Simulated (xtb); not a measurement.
**GFN0-xTB run of C2HF3O2 (trifluoroacetic acid)**

What is the electronic atomisation energy of C2HF3O2 (trifluoroacetic acid) at GFN0-xTB? 

Program for the calculation: xtb 6.7.1 later snapshot.

10 further runs of the same task are left out: 10 set aside as unsound or not needed.

**The experiment to reproduce.**

From CRC Handbook of Chemistry and Physics, for the gas at 298.15 K: atomisation enthalpy 3419.72 kJ/mol.

The results are compared with them further down.

## 1. The molecule

C2HF3O2: 8 atoms, total charge 0, spin state singlet. As SMILES, `O=C(O)C(F)(F)F`. The shape is that of a PBE0-D4/def2-TZVP optimisation. This is one conformer, not always the lowest.

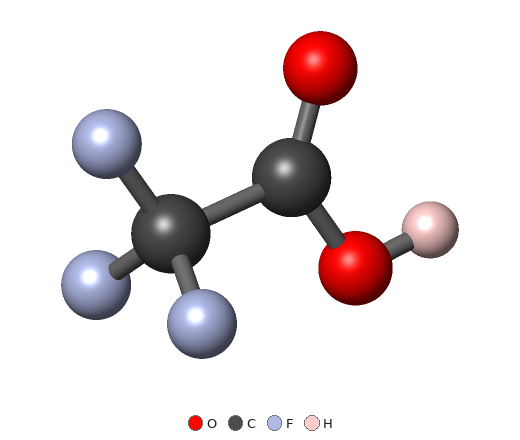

Viewed from a chosen angle; oxygen red, carbon dark grey, fluorine light blue, hydrogen pink.

## 2. Energy and forces at GFN0-xTB

Contents of coord:

```
$coord angs
     1.7013900    -0.3094100     0.2297400  O
     0.5114600    -0.3499800     0.2143000  C
    -0.2532600    -1.3047400     0.7298900  O
    -0.3713500     0.7413700    -0.4313000  C
     0.3821800     1.6951200    -0.9460900  F
    -1.1808500     1.2799600     0.4796300  F
    -1.1198000     0.2168200    -1.4007300  F
     0.3302300    -1.9691500     1.1245400  H
$end
```

Started as:

```console
xtb coord --grad --gfn 0 > coord.out 2> xtb.err
```

The log of the run:

```text
* xtb version 6.7.1
[...]
          :  # basis functions                  30          :
[...]
          :  # electrons                        42          :
[...]
 Zeroth order Hamiltonian       ...        0 min,  0.000 sec ( 18.705%)
[...]
         ::                     SUMMARY                     ::
         :::::::::::::::::::::::::::::::::::::::::::::::::::::
         :: total energy             -22.907728630022 Eh    ::
         :: gradient norm              0.068239783317 Eh/a0 ::
         :: HOMO-LUMO gap              4.168080408738 eV    ::
         ::.................................................::
         :: H0 energy                -22.850847257083 Eh    ::
         :: repulsion energy           0.127543308702 Eh    ::
         :: electrostat energy        -0.123178554546 Eh    ::
         :: -> Gsolv                   0.000000000000 Eh    ::
         ::    -> Gsasa                0.000000000000 Eh    ::
         ::    -> Gshift               0.000000000000 Eh    ::
         :: dispersion energy         -0.001968166562 Eh    ::
         :: short-range corr.         -0.059277960534 Eh    ::
         :: add. restraining           0.000000000000 Eh    ::
         :: total charge              -0.000000000000 e     ::
         :::::::::::::::::::::::::::::::::::::::::::::::::::::
[...]
        21        2.0000           -0.3950972             -10.7511 (HOMO)
        22                         -0.2419231              -6.5831 (LUMO)
[...]
          | TOTAL ENERGY              -22.907728630022 Eh   |
          | GRADIENT NORM               0.068239783317 Eh/α |
          | HOMO-LUMO GAP               4.168080408738 eV   |
           -------------------------------------------------
[...]
```

Standard error:

```text
normal termination of xtb
```

Wall time 0.031 s (1 thread of Arm Neoverse N1, shared host).

## 3. The C atom: a single-point energy at GFN0-xTB

Contents of detailed.inp:

```
$chrg 0
$spin 2
$end
```

Contents of struc.tmol:

```
$coord
      0.000000000000      0.000000000000      0.000000000000  c
$end
```

Run the same way, it converges to -1.87986 Eh (log not shown).

## 4. The F atom: the energy at GFN0-xTB

Contents of coord:

```
$coord angs
     0.0000000     0.0000000     0.0000000  F
$end
```

Started as:

```console
xtb coord --gfn 0 --json -c 0 -u 1 -P 1 > out.txt
```

The log of the run:

```text
* xtb version 6.7.1
[...]
          :  # basis functions                   4          :
[...]
          :  # electrons                         7          :
[...]
 Zeroth order Hamiltonian       ...        0 min,  0.000 sec ( 26.062%)
[...]
         ::                     SUMMARY                     ::
         :::::::::::::::::::::::::::::::::::::::::::::::::::::
         :: total energy              -3.780996724521 Eh    ::
         :: gradient norm              0.000000000000 Eh/a0 ::
         :: HOMO-LUMO gap              0.000000000000 eV    ::
         ::.................................................::
         :: H0 energy                 -3.780996724521 Eh    ::
         :: repulsion energy           0.000000000000 Eh    ::
         :: electrostat energy         0.000000000000 Eh    ::
         :: -> Gsolv                   0.000000000000 Eh    ::
         ::    -> Gsasa                0.000000000000 Eh    ::
         ::    -> Gshift               0.000000000000 Eh    ::
         :: dispersion energy          0.000000000000 Eh    ::
         :: short-range corr.          0.000000000000 Eh    ::
         :: add. restraining           0.000000000000 Eh    ::
         :: total charge               0.000000000000 e     ::
         :::::::::::::::::::::::::::::::::::::::::::::::::::::
[...]
         4        1.6667           -0.4445449             -12.0967 (HOMO)
      -------------------------------------------------------------
[...]
          | TOTAL ENERGY               -3.780996724521 Eh   |
          | GRADIENT NORM               0.000000000000 Eh/α |
          | HOMO-LUMO GAP              12.096682900000 eV   |
           -------------------------------------------------
[...]
```

Standard error:

```text
normal termination of xtb
```

Wall time 0.026 s (1 thread of Arm Neoverse N1, shared host).

## 5. The H atom: the energy at GFN0-xTB

Contents of input.inp:

```
$chrg 0
$spin 1
$end
```

Contents of in.coord:

```
$coord angs
     0.0000000     0.0000000     0.0000000  H
$end
```

Run the same way, it converges to -0.43814 Eh (log not shown).

## 6. The O atom: the energy at GFN0-xTB

Contents of input.xyz:

```xyz
1

O      0.00000     0.00000     0.00000
```

Started as:

```console
xtb input.xyz --gfn 0 --uhf 2 > input.out
```

The log of the run:

```text
* xtb version 6.7.1
[...]
          :  # basis functions                   4          :
[...]
          :  # electrons                         6          :
[...]
 Zeroth order Hamiltonian       ...        0 min,  0.000 sec ( 28.452%)
[...]
         ::                     SUMMARY                     ::
         :::::::::::::::::::::::::::::::::::::::::::::::::::::
         :: total energy              -3.060335726782 Eh    ::
         :: gradient norm              0.000000000000 Eh/a0 ::
         :: HOMO-LUMO gap              0.000000000000 eV    ::
         ::.................................................::
         :: H0 energy                 -3.060335726782 Eh    ::
         :: repulsion energy           0.000000000000 Eh    ::
         :: electrostat energy         0.000000000000 Eh    ::
         :: -> Gsolv                   0.000000000000 Eh    ::
         ::    -> Gsasa                0.000000000000 Eh    ::
         ::    -> Gshift               0.000000000000 Eh    ::
         :: dispersion energy          0.000000000000 Eh    ::
         :: short-range corr.          0.000000000000 Eh    ::
         :: add. restraining           0.000000000000 Eh    ::
         :: total charge               0.000000000000 e     ::
         :::::::::::::::::::::::::::::::::::::::::::::::::::::
[...]
         4        1.3333           -0.4351133             -11.8400 (HOMO)
      -------------------------------------------------------------
[...]
          | TOTAL ENERGY               -3.060335726782 Eh   |
          | GRADIENT NORM               0.000000000000 Eh/α |
          | HOMO-LUMO GAP              11.840036300000 eV   |
           -------------------------------------------------
[...]
```

Standard error:

```text
normal termination of xtb
```

Run time: 0.026 s. Hardware: 1 thread of Arm Neoverse N1, shared host.

## 7. Summary of results

At GFN0-xTB:

| quantity | value |
| --- | --- |
| molecule: total energy | -22.90773 Eh |
| molecule: dipole moment | 3.35 D |
| molecule: HOMO energy | -10.75 eV |
| molecule: LUMO energy | -6.58 eV |
| molecule: HOMO–LUMO gap | 4.17 eV |
| molecule: dispersion energy | -5.17 kJ/mol |
| molecule: largest force on an atom | 2.055 eV/Å |
| molecule: mean polarisability (D4 model) | 39.2 bohr³ |
| C atom: total energy | -1.87986 Eh |
| C atom: dipole moment | 0.00 D |
| C atom: HOMO energy (partly filled) | -9.80 eV |
| C atom: LUMO energy | -9.80 eV |
| C atom: mean polarisability (D4 model) | 12.3 bohr³ |
| F atom: total energy | -3.78100 Eh |
| F atom: dipole moment | 0.00 D |
| F atom: HOMO energy (partly filled) | -12.10 eV |
| F atom: mean polarisability (D4 model) | 3.6 bohr³ |
| H atom: total energy | -0.43814 Eh |
| H atom: dipole moment | 0.00 D |
| H atom: HOMO energy (partly filled) | -11.92 eV |
| H atom: mean polarisability (D4 model) | 5.0 bohr³ |
| O atom: total energy | -3.06034 Eh |
| O atom: dipole moment | 0.00 D |
| O atom: HOMO energy (partly filled) | -11.84 eV |
| O atom: mean polarisability (D4 model) | 5.2 bohr³ |
| electronic atomisation energy | 33.911 eV |

What this shows: The method runs without spin polarisation, so open shells lack the exchange term that lowers high spin: such energies come out too high. The largest force (molecule) is 2.05 eV/Å: the shape isn't a stationary point for this species at this level. Taking the molecule apart into free atoms costs 33.91 eV (3272 kJ/mol), before zero-point energy and without spin-orbit coupling. With the thermal term of GFN1-xTB and the atoms' spin-orbit lowering this is an atomisation enthalpy of 3200 kJ/mol at 298 K; the measured one is 3420 kJ/mol (CRC Handbook of Chemistry and Physics), an error of -219 kJ/mol. Tight-binding and semi-empirical models aren't fitted to free atoms, so this value can be far from the true one.
